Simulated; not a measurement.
# How RbBr expands on heating

RbBr (space group Fm3̄m, No. 225), a = 6.668 Å. Computed with LDA phonons in the quasi-harmonic approximation.

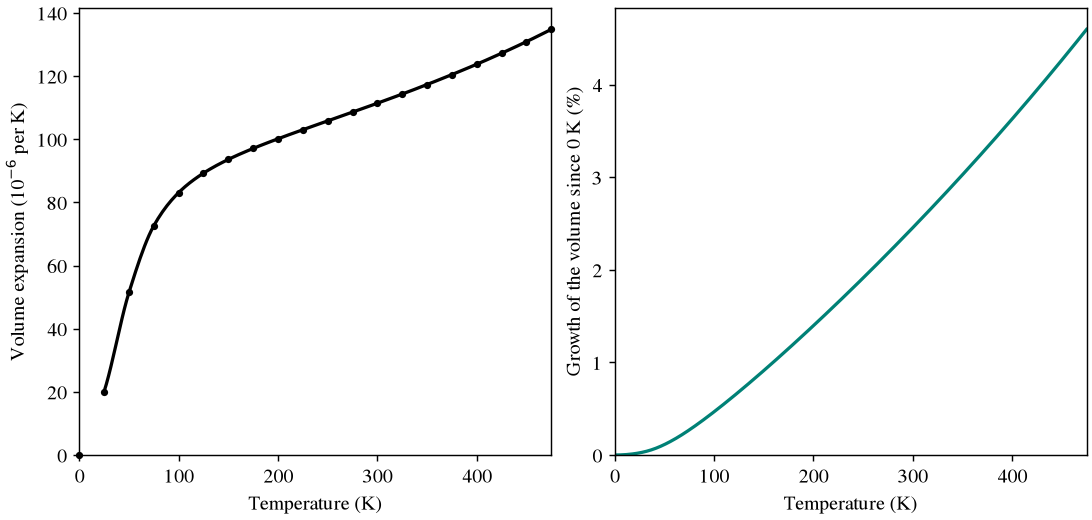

At 300 K the volume grows by 111.4 × 10⁻⁶ per kelvin, which is 37.1 × 10⁻⁶ for a length. From 0 to 475 K the volume grows by 4.60 % in all. These are quasi-harmonic values: phonons at several volumes, no other anharmonic effects.

Measured cost of this study's runs, whether or not they are used above (unnamed code, LDA, RbBr, 2 atoms), all on 4 threads of Arm Neoverse V1, shared host:

| run | k-mesh | cutoff | q-mesh | wall time |
| --- | --- | --- | --- | --- |
| SCF | 4×4×4 | 420 eV | – | 0.89 s |
| cell relaxation | 6×6×6 | 420 eV | – | 2.1 s |
| cell relaxation | 8×8×8 | 420 eV | – | 2.2 s |
| cell relaxation | 8×8×8 | 550 eV | – | 1.6 s |
| DFPT phonons and thermal expansion | 8×8×8 | 550 eV | 4×4×4 | 17 min |
